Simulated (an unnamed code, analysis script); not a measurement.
# WSi₂: fixed-moment calculation

WSi₂ in the tetragonal space group I4/mmm; a = 3.214 Å and c = 7.830 Å. The total spin moment was held at a series of values (the cell holds 3 atoms), calculated in the unnamed code with the PBE functional (a plane-wave cutoff of 420 eV and 17 × 17 × 17 k-points). The second plot shows the slope dE/dM, which is the magnetic field needed to hold each moment (1 meV/μB is 17.3 T). Energies count from the state without a moment.

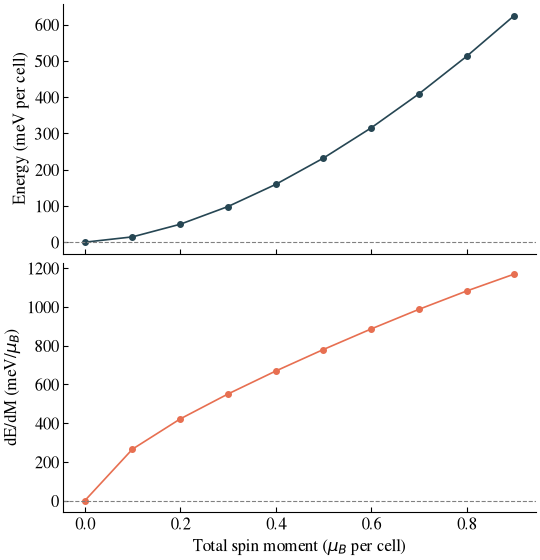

The energy is lowest without a moment, so the crystal doesn't turn ferromagnetic by itself at this level. A moment of 0.10 μB per cell costs 15 meV and takes a field of about 4600 T to hold. Only uniform moments are compared here; antiferromagnetic orders would need separate runs.

Measured cost of this study's runs, whether or not they are used above (unnamed code, SCF, Si2W, 3 atoms, k-mesh 17×17×17, cutoff 420 eV), on shared hosts:

| level | hardware | runs | wall time |
| --- | --- | --- | --- |
| PBE, spin-polarised | 2 threads of Arm Neoverse N1 | 1 | 27 s |
| PBE | 1 thread of Arm Neoverse N1 | 2 | 16 to 23 s each |
| PBE, spin-polarised | 1 thread of Arm Neoverse N1 | 13 | 54 to 76 s each |
